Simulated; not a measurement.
## Geometry relaxation, with input and output: P16S (part 1 of 3)

P16S (slab, 17 atoms in the cell), computed with DFT PBE+D3(BJ), scalar-relativistic, plane waves, PAW, no spin polarisation.

The structure derives from an entry of the Crystallography Open Database. The input holds or restrains some coordinates. Forces given for the steps count only the free coordinates. It belongs to a series of runs on one base structure; here: S put near a hollow P-P-P site. Figures and captions count atoms from 1; the log counts them from 0 in places.

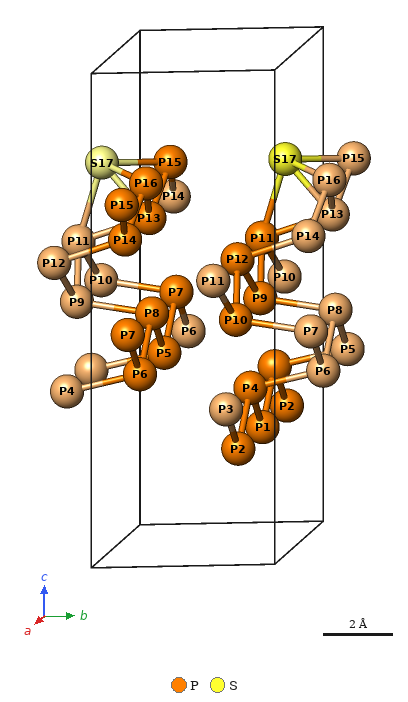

The starting structure (ball-and-stick view of the cell of the calculation, with the vacuum cut short, seen slightly off an axis; neighbours outside the cell are drawn fainter; atoms are numbered from 1 in the order of the input). An atom can appear more than once, as a periodic image. Near neighbours in the periodic cell (some may lie outside the picture): P has 2 P at 2.23 Å; P has 3 P at 2.16 to 2.25 Å; P has 3 P at 2.16 to 2.25 Å and 1 S at 2.12 to 2.48 Å; P has 2 P at 2.16 Å and 1 S at 2.32 to 2.41 Å; S has 4 P at 2.12 to 2.48 Å.

The input
```yaml
crystal:
  lattice:
    - [6.645048517, 0.0, 0.0]
    - [-1.6612621293, 5.0957603402, 0.0]
    - [0.0, 0.0, 26.7345068273]
  atoms:
    - { symbol: P, position: [0.4468098303, 0.7872393211, 0.3179411558] }
    - { symbol: P, position: [0.9468098303, 0.7872393211, 0.3179411558] }
    - { symbol: P, position: [0.1968098303, 0.7872393211, 0.3734579088] }
    - { symbol: P, position: [0.6968098303, 0.7872393211, 0.3734579088] }
    - { symbol: P, position: [0.3031901697, 0.2127606789, 0.395871573] }
    - { symbol: P, position: [0.8031901697, 0.2127606789, 0.395871573] }
    - { symbol: P, position: [0.0531901697, 0.2127606789, 0.451388326] }
    - { symbol: P, position: [0.5531901697, 0.2127606789, 0.451388326] }
    - { symbol: P, position: [0.4435563434, 0.7738938281, 0.4608262051] }
    - { symbol: P, position: [0.9435563434, 0.7738938281, 0.4608262051] }
    - { symbol: P, position: [0.1782050392, 0.712338217, 0.5153751399] }
    - { symbol: P, position: [0.6782050392, 0.712338217, 0.5153751399] }
    - { symbol: P, position: [0.2819290698, 0.1260341518, 0.5445692554] }
    - { symbol: P, position: [0.7819290698, 0.1260341518, 0.5445692554] }
    - { symbol: P, position: [0.0448537407, 0.1777344757, 0.5952537808] }
    - { symbol: P, position: [0.5448537407, 0.1777344757, 0.5952537808] }
    - { symbol: S, position: [0.2222668005, 0.8512695972, 0.6042309429] }
basis:
  ecutwfc: 420
kpoints:
  mp_grid: { grid: [5, 6, 1] }
hamiltonian:
  xc: pbe
  dispersion: d3bj
scf:
  occupations: { method: gaussian, width: 0.1 }
output:
  forces: true
  eigenvalues: true
  write_density: true
  write_potential: true
  elf: true
  volumetric_format: npy
relax:
  adjacent_minimum: "off"
  f_tol: 0.02
  max_steps: 70
  constraints: [{ sites: [0, 1, 2, 3, 4, 5, 6, 7] }]
efield:
  axis: 3
  dipole_correction: true
  ramp_width: 0.04
```

Machine: 4 threads of Intel Xeon (Granite Rapids), 32 GiB of memory available, shared host.

Launched with:
```bash
dft run input.yaml --threads 4 --pin off --max-ram 10240MiB --backend cpu --events-out ev --progress --plain --runs-dir out
```

What the program printed
```
Engine: dft, x86_64-unknown-linux-gnu
Pseudopotentials: kind: paw
Pseudopotential: P, paw, valence charge 5, recommended cutoff 420 eV (normal), P.paw
Pseudopotential: S, paw, valence charge 6, recommended cutoff 420 eV (normal), S.paw
Functional definition: PBE
  parameter kappa = 0.804
  parameter beta = 0.06672455060314922
  exchange = pbe_x(kappa = kappa, mu = beta*pi^2/3)
  correlation = pbe_c(beta = beta)
Crystal: 17 atoms, lattice volume = 905.272 Å³
Basis set: ecut = 420 eV, 17635 PW (Γ), exchange–correlation on 90×72×360 points (8 copies of the dense FFT grid, shifted against one another)
Bands: 60, of which v1, the nominal top of the filled ones, is band 43 counted from 1 (42 counted from 0)
Symmetry: 1 space group operations
Space group: P1 (ITA 1), of the structure as read, at distance tolerance 9.7e-5 Å
k-points: 16 of 30 (time reversal used)
Non-local potential: P, projectors of the file, l = 0: 2, l = 1: 2, l = 2: 2
Non-local potential: S, projectors of the file, l = 0: 2, l = 1: 2, l = 2: 2
PAW form: soft (Blöchl's): semilocal exchange-correlation on the pseudo side does not see the compensation charge
PAW one-centre angular grid: P, 110 points (default); XC on 64 Gauss nodes
PAW one-centre angular grid: S, 110 points (default); XC on 64 Gauss nodes
Initial density: superposition of atomic densities (neutral atoms: chi_scale 0, normalization atom), corrected by the library's trained network
Initial wavefunctions: pseudopotential atomic-orbital guess
Functional: x = pbe(κ = 0.804, μ = 0.2195149727645171), c = pbe(β = 0.06672455060314922)
SCF iter   1: F=—  HF=-12992.883339 eV  |F-HF|=—  |Δ(HF+E_count)|=         —  Δρ=3.04e-3  dr2=1.52e-1  ethr=1.77e-3  p=0.163 e·Å  D=3.26e-2 V/Å  ΔV_dip=-0.87 eV  dr2_dipole=5.05e-3  V_vac-E_F(+/−)=4.74/5.61 eV  ⟨swp⟩=11.4  Hψ=6339  notcnv=0  defer=8
efield: sawtooth ramp at fractional position 0.9411 (placed from the atoms, in the widest stretch of the axis that holds none; the zero of the levels goes with the place), width 0.0400; the density the first Hamiltonian is built on has a dipole p = 0.163 e·Å; the dipole correction subtracts the counter field D = 3.26e-2 V/Å, which shifts the + side's vacuum level by -0.87 eV against the − side's; the planar-averaged density in the ramp window peaks in size at 1.6e-6 e/Å³
preconditioner: auto → LDOS  [metal: Δε(μ)=0.019 eV  Ē_g=8.778 eV  σ=0.100 eV  W_gap=0.11  n_scr=90 (ndim 8)  ℏωp=11.4 eV  f_vac=0.596  D(μ)=10.13/eV (n_scr^D=54)  β→1.0]
SCF iter   2: F=—  HF=-12992.865498 eV  |F-HF|=—  |Δ(HF+E_count)|=   1.78e-2  Δρ=1.57e-3  dr2=5.63e-2  ethr=1.77e-4  p=0.171 e·Å  D=3.43e-2 V/Å  ΔV_dip=-0.92 eV  dr2_dipole=1.13e-3  V_vac-E_F(+/−)=4.41/5.32 eV  ⟨swp⟩=2.2  Hψ=1880  notcnv=0  defer=97
SCF iter   3: F=—  HF=-12992.858019 eV  |F-HF|=—  |Δ(HF+E_count)|=   7.48e-3  Δρ=6.08e-4  dr2=1.11e-2  ethr=6.55e-5  p=0.172 e·Å  D=3.43e-2 V/Å  ΔV_dip=-0.92 eV  dr2_dipole=2.91e-6  V_vac-E_F(+/−)=4.43/5.35 eV  ⟨swp⟩=2.1  Hψ=1432  notcnv=0  defer=97
SCF iter   4: F=—  HF=-12992.855957 eV  |F-HF|=—  |Δ(HF+E_count)|=   2.06e-3  Δρ=1.79e-4  dr2=6.70e-4  ethr=1.30e-5  p=0.172 e·Å  D=3.43e-2 V/Å  ΔV_dip=-0.92 eV  dr2_dipole=8.48e-7  V_vac-E_F(+/−)=4.40/5.32 eV  ⟨swp⟩=2.1  Hψ=1443  notcnv=0  defer=97
SCF iter   5: F=—  HF=-12992.855885 eV  |F-HF|=—  |Δ(HF+E_count)|=   7.25e-5  Δρ=7.28e-5  dr2=1.09e-4  ethr=7.79e-7  p=0.170 e·Å  D=3.40e-2 V/Å  ΔV_dip=-0.91 eV  dr2_dipole=2.74e-7  V_vac-E_F(+/−)=4.39/5.30 eV  ⟨swp⟩=2.2  Hψ=1705  notcnv=0  defer=27
SCF iter   6: F=—  HF=-12992.855892 eV  |F-HF|=—  |Δ(HF+E_count)|=   7.40e-6  Δρ=2.63e-5  dr2=1.86e-5  ethr=1.27e-7  p=0.170 e·Å  D=3.39e-2 V/Å  ΔV_dip=-0.91 eV  dr2_dipole=6.77e-7  V_vac-E_F(+/−)=4.39/5.29 eV  ⟨swp⟩=2.0  Hψ=1225  notcnv=0  defer=27
SCF iter   7: F=-12992.855890 eV  HF=-12992.855892 eV  |F-HF|=2.32e-6  |Δ(HF+E_count)|=   2.14e-7  Δρ=1.22e-5  dr2=4.01e-6  ethr=1.16e-8  p=0.169 e·Å  D=3.38e-2 V/Å  ΔV_dip=-0.90 eV  dr2_dipole=1.65e-7  V_vac-E_F(+/−)=4.39/5.29 eV  ⟨swp⟩=24.2  Hψ=11256  notcnv=0
SCF 1 converged in 7 iterations: F = -12992.855890 eV  dr2 = 4.01e-6
  Residual-converged pass: ⟨swp⟩=1.0  Hψ=1024  notcnv=0  max |occ|·‖R‖ = 7.0e-9 eV (tolerance 1.0e-8 eV)  dr2=4.01e-6  dr2_onsite=2.76e-8  max |Δocc| = 1.5e-10
  greatest PAW one-centre occupation: 0.881 electrons in one spin orbital (limit 2), on the S atom at site 16 (counted from 0), in its partial waves of l = 0
relax step   1: F+E_penalty+E_count = -12992.85588955 eV  Δ(F+E_penalty+E_count) = +0.000e0 eV  max|allowed force component| = 3.225e0 eV/Å  Δτ_max = 0.0000 Å  (7 SCF iters, dr2 threshold 1.00e-5 eV, accepted)
Initial density: handed on by an earlier stage of this run
Initial wavefunctions: those handed on with the density
iter 1 solved again at ethr=2.59e-4 eV; its pass at ethr=3.10e-3 eV (dr2=2.23e-1 eV) is discarded
SCF iter   1: F=—  HF=-12993.486813 eV  |F-HF|=—  |Δ(HF+E_count)|=         —  Δρ=3.11e-3  dr2=3.15e-1  ethr=2.59e-4  p=0.169 e·Å  D=3.38e-2 V/Å  ΔV_dip=-0.90 eV  dr2_dipole=1.17e-1  V_vac-E_F(+/−)=4.41/5.32 eV  ⟨swp⟩=2.0  Hψ=3929  notcnv=0  defer=159
efield: sawtooth ramp at fractional position 0.9411 (handed on by an earlier solve), width 0.0400; the density the first Hamiltonian is built on has a dipole p = 0.169 e·Å; the dipole correction subtracts the counter field D = 3.38e-2 V/Å, which shifts the + side's vacuum level by -0.90 eV against the − side's; the planar-averaged density in the ramp window peaks in size at 3.1e-8 e/Å³
eigensolver tolerance schedule calibrated: the retry pair's looser diagonalisation under-reported the residual by θ = 0.29 (0.27/decade); ethr = c·dr2/N_el runs at the constant in force after the calibration composes with the one it found (an armed cap, an earlier calibration), c = 1.3e-2
preconditioner: auto → LDOS  [metal: Δε(μ)=0.033 eV  Ē_g=8.714 eV  σ=0.100 eV  W_gap=0.18  n_scr=90 (ndim 8)  ℏωp=11.4 eV  f_vac=0.592  D(μ)=6.78/eV (n_scr^D=18)  β→1.0]
SCF iter   2: F=—  HF=-12993.480703 eV  |F-HF|=—  |Δ(HF+E_count)|=   6.11e-3  Δρ=1.62e-3  dr2=6.43e-2  ethr=4.94e-5  p=0.125 e·Å  D=2.50e-2 V/Å  ΔV_dip=-0.67 eV  dr2_dipole=3.45e-3  V_vac-E_F(+/−)=4.61/5.28 eV  ⟨swp⟩=2.2  Hψ=1649  notcnv=0  defer=159
SCF iter   3: F=—  HF=-12993.467665 eV  |F-HF|=—  |Δ(HF+E_count)|=   1.30e-2  Δρ=8.26e-4  dr2=1.59e-2  ethr=1.01e-5  p=0.148 e·Å  D=2.96e-2 V/Å  ΔV_dip=-0.79 eV  dr2_dipole=9.50e-4  V_vac-E_F(+/−)=4.49/5.28 eV  ⟨swp⟩=3.1  Hψ=2184  notcnv=0  defer=160
SCF iter   4: F=—  HF=-12993.463749 eV  |F-HF|=—  |Δ(HF+E_count)|=   3.92e-3  Δρ=1.60e-4  dr2=9.08e-4  ethr=2.49e-6  p=0.143 e·Å  D=2.85e-2 V/Å  ΔV_dip=-0.76 eV  dr2_dipole=2.60e-4  V_vac-E_F(+/−)=4.52/5.28 eV  ⟨swp⟩=3.1  Hψ=1841  notcnv=0  defer=160
SCF iter   5: F=—  HF=-12993.463648 eV  |F-HF|=—  |Δ(HF+E_count)|=   1.01e-4  Δρ=3.87e-5  dr2=3.87e-5  ethr=1.42e-7  p=0.141 e·Å  D=2.82e-2 V/Å  ΔV_dip=-0.76 eV  dr2_dipole=6.54e-6  V_vac-E_F(+/−)=4.52/5.28 eV  ⟨swp⟩=2.4  Hψ=1637  notcnv=0  defer=160
SCF iter   6: F=-12993.463647 eV  HF=-12993.463649 eV  |F-HF|=2.56e-6  |Δ(HF+E_count)|=   1.03e-6  Δρ=1.67e-5  dr2=4.88e-6  ethr=6.06e-9  p=0.141 e·Å  D=2.82e-2 V/Å  ΔV_dip=-0.75 eV  dr2_dipole=1.09e-7  V_vac-E_F(+/−)=4.52/5.28 eV  ⟨swp⟩=25.1  Hψ=12295  notcnv=0
SCF 2 converged in 6 iterations: F = -12993.463647 eV  dr2 = 4.88e-6
[... from here on the iterations of each SCF are left out, up to the last one ...]
  Residual-converged pass: ⟨swp⟩=1.1  Hψ=1025  notcnv=0  max |occ|·‖R‖ = 7.0e-9 eV (tolerance 1.0e-8 eV)  dr2=4.88e-6  dr2_onsite=4.54e-8  max |Δocc| = 2.0e-10
relax step   2: F+E_penalty+E_count = -12993.46364672 eV  Δ(F+E_penalty+E_count) = -6.078e-1 eV  max|allowed force component| = 1.777e0 eV/Å  Δτ_max = 0.1911 Å  (6 SCF iters, dr2 threshold 1.00e-4 eV, accepted)
efield: sawtooth ramp at fractional position 0.9411 (handed on by an earlier solve), width 0.0400; the density the first Hamiltonian is built on has a dipole p = 0.141 e·Å; the dipole correction subtracts the counter field D = 2.82e-2 V/Å, which shifts the + side's vacuum level by -0.75 eV against the − side's; the planar-averaged density in the ramp window peaks in size at 6.0e-8 e/Å³
eigensolver tolerance schedule calibrated: the retry pair's looser diagonalisation under-reported the residual by θ = 0.22 (0.14/decade); ethr = c·dr2/N_el runs at the constant in force after the calibration composes with the one it found (an armed cap, an earlier calibration), c = 5.2e-2
preconditioner: auto → LDOS  [metal: Δε(μ)=0.035 eV  Ē_g=8.719 eV  σ=0.100 eV  W_gap=0.19  n_scr=90 (ndim 8)  ℏωp=11.4 eV  f_vac=0.590  D(μ)=5.14/eV (n_scr^D=10)  β→1.0]
SCF 3 converged in 5 iterations: F = -12993.739406 eV  dr2 = 1.46e-5
relax step   3: F+E_penalty+E_count = -12993.73940644 eV  Δ(F+E_penalty+E_count) = -2.758e-1 eV  max|allowed force component| = 1.501e0 eV/Å  Δτ_max = 0.2000 Å  (5 SCF iters, dr2 threshold 1.00e-4 eV, accepted)
efield: sawtooth ramp at fractional position 0.9411 (handed on by an earlier solve), width 0.0400; the density the first Hamiltonian is built on has a dipole p = 0.142 e·Å; the dipole correction subtracts the counter field D = 2.84e-2 V/Å, which shifts the + side's vacuum level by -0.76 eV against the − side's; the planar-averaged density in the ramp window peaks in size at 1.2e-7 e/Å³
preconditioner: auto → LDOS  [insulator: Δε(μ)=0.107 eV  Ē_g=8.682 eV  σ=0.100 eV  W_gap=0.54  n_scr=90 (ndim 8)  ℏωp=11.4 eV  f_vac=0.588  D(μ)=3.98/eV (n_scr^D=6)  ε∞_Penn≈2.7  β→1.0]
SCF 4 converged in 5 iterations: F = -12994.033086 eV  dr2 = 1.16e-5
  Residual-converged pass: ⟨swp⟩=1.0  Hψ=1024  notcnv=0  max |occ|·‖R‖ = 7.0e-9 eV (tolerance 1.0e-8 eV)  dr2=1.16e-5  dr2_onsite=1.45e-7  max |Δocc| = 2.5e-10
relax step   4: F+E_penalty+E_count = -12994.03308570 eV  Δ(F+E_penalty+E_count) = -2.937e-1 eV  max|allowed force component| = 1.153e0 eV/Å  Δτ_max = 0.1945 Å  (5 SCF iters, dr2 threshold 1.00e-4 eV, accepted)
efield: sawtooth ramp at fractional position 0.9411 (handed on by an earlier solve), width 0.0400; the density the first Hamiltonian is built on has a dipole p = 0.122 e·Å; the dipole correction subtracts the counter field D = 2.45e-2 V/Å, which shifts the + side's vacuum level by -0.65 eV against the − side's; the planar-averaged density in the ramp window peaks in size at 1.9e-7 e/Å³
preconditioner: auto → LDOS  [metal: Δε(μ)=0.097 eV  Ē_g=8.646 eV  σ=0.100 eV  W_gap=0.48  n_scr=90 (ndim 8)  ℏωp=11.4 eV  f_vac=0.585  D(μ)=3.34/eV (n_scr^D=6)  β→1.0]
SCF 5 converged in 6 iterations: F = -12994.402127 eV  dr2 = 2.52e-5
relax step   5: F+E_penalty+E_count = -12994.40212685 eV  Δ(F+E_penalty+E_count) = -3.690e-1 eV  max|allowed force component| = 8.273e-1 eV/Å  Δτ_max = 0.1951 Å  (6 SCF iters, dr2 threshold 1.00e-4 eV, accepted)
efield: sawtooth ramp at fractional position 0.9411 (handed on by an earlier solve), width 0.0400; the density the first Hamiltonian is built on has a dipole p = 0.074 e·Å; the dipole correction subtracts the counter field D = 1.48e-2 V/Å, which shifts the + side's vacuum level by -0.40 eV against the − side's; the planar-averaged density in the ramp window peaks in size at 1.7e-7 e/Å³
preconditioner: auto → LDOS  [metal: Δε(μ)=0.046 eV  Ē_g=8.619 eV  σ=0.100 eV  W_gap=0.25  n_scr=90 (ndim 8)  ℏωp=11.4 eV  f_vac=0.584  D(μ)=4.19/eV (n_scr^D=6)  β→1.0]
SCF 6 converged in 6 iterations: F = -12994.588696 eV  dr2 = 4.85e-6
relax step   6: F+E_penalty+E_count = -12994.58869615 eV  Δ(F+E_penalty+E_count) = -1.866e-1 eV  max|allowed force component| = 9.228e-1 eV/Å  Δτ_max = 0.1959 Å  (6 SCF iters, dr2 threshold 1.00e-4 eV, accepted)
efield: sawtooth ramp at fractional position 0.9411 (handed on by an earlier solve), width 0.0400; the density the first Hamiltonian is built on has a dipole p = 0.052 e·Å; the dipole correction subtracts the counter field D = 1.04e-2 V/Å, which shifts the + side's vacuum level by -0.28 eV against the − side's; the planar-averaged density in the ramp window peaks in size at 4.9e-8 e/Å³
preconditioner: auto → LDOS  [metal: Δε(μ)=0.097 eV  Ē_g=8.633 eV  σ=0.100 eV  W_gap=0.50  n_scr=90 (ndim 8)  ℏωp=11.4 eV  f_vac=0.580  D(μ)=4.36/eV (n_scr^D=6)  β→1.0]
SCF 7 converged in 6 iterations: F = -12994.786407 eV  dr2 = 3.72e-5
  Residual-converged pass: ⟨swp⟩=1.0  Hψ=1024  notcnv=0  max |occ|·‖R‖ = 7.0e-9 eV (tolerance 1.0e-8 eV)  dr2=3.72e-5  dr2_onsite=1.62e-7  max |Δocc| = 1.9e-10
relax step   7: F+E_penalty+E_count = -12994.78640673 eV  Δ(F+E_penalty+E_count) = -1.977e-1 eV  max|allowed force component| = 2.364e-1 eV/Å  Δτ_max = 0.2000 Å  (6 SCF iters, dr2 threshold 1.00e-4 eV, accepted)
efield: sawtooth ramp at fractional position 0.9411 (handed on by an earlier solve), width 0.0400; the density the first Hamiltonian is built on has a dipole p = 0.063 e·Å; the dipole correction subtracts the counter field D = 1.27e-2 V/Å, which shifts the + side's vacuum level by -0.34 eV against the − side's; the planar-averaged density in the ramp window peaks in size at 1.9e-7 e/Å³
preconditioner: auto → LDOS  [metal: Δε(μ)=0.085 eV  Ē_g=8.607 eV  σ=0.100 eV  W_gap=0.43  n_scr=90 (ndim 8)  ℏωp=11.4 eV  f_vac=0.577  D(μ)=4.42/eV (n_scr^D=8)  β→1.0]
SCF 8 converged in 8 iterations: F = -12994.714543 eV  dr2 = 1.37e-6
relax step   8: F+E_penalty+E_count = -12994.71454287 eV  Δ(F+E_penalty+E_count) = +7.186e-2 eV  max|allowed force component| = 5.590e-1 eV/Å  Δτ_max = 0.2000 Å  (8 SCF iters, dr2 threshold 3.67e-6 eV, rejected (line search))
efield: sawtooth ramp at fractional position 0.9411 (handed on by an earlier solve), width 0.0400; the density the first Hamiltonian is built on has a dipole p = 0.066 e·Å; the dipole correction subtracts the counter field D = 1.32e-2 V/Å, which shifts the + side's vacuum level by -0.35 eV against the − side's; the planar-averaged density in the ramp window peaks in size at 2.9e-8 e/Å³
preconditioner: auto → LDOS  [metal: Δε(μ)=0.093 eV  Ē_g=8.624 eV  σ=0.100 eV  W_gap=0.47  n_scr=90 (ndim 8)  ℏωp=11.4 eV  f_vac=0.580  D(μ)=4.31/eV (n_scr^D=6)  β→1.0]
SCF 9 converged in 9 iterations: F = -12994.807244 eV  dr2 = 3.93e-8
relax step   9: F+E_penalty+E_count = -12994.80724426 eV  Δ(F+E_penalty+E_count) = -2.084e-2 eV  max|allowed force component| = 6.705e-2 eV/Å  Δτ_max = 0.0966 Å  (9 SCF iters, accepted)
efield: sawtooth ramp at fractional position 0.9411 (handed on by an earlier solve), width 0.0400; the density the first Hamiltonian is built on has a dipole p = 0.062 e·Å; the dipole correction subtracts the counter field D = 1.25e-2 V/Å, which shifts the + side's vacuum level by -0.33 eV against the − side's; the planar-averaged density in the ramp window peaks in size at 7.3e-8 e/Å³
preconditioner: auto → LDOS  [metal: Δε(μ)=0.091 eV  Ē_g=8.631 eV  σ=0.100 eV  W_gap=0.47  n_scr=90 (ndim 8)  ℏωp=11.4 eV  f_vac=0.579  D(μ)=4.36/eV (n_scr^D=6)  β→1.0]
SCF 10 converged in 7 iterations: F = -12994.807871 eV  dr2 = 5.08e-8
```

The PBE+D3(BJ) relaxation behind this (17 atoms in its input) needed 3 min of wall time on 4 threads of Intel Xeon 6975P-C (Granite Rapids). The machine was shared with other jobs. The program was a development build.
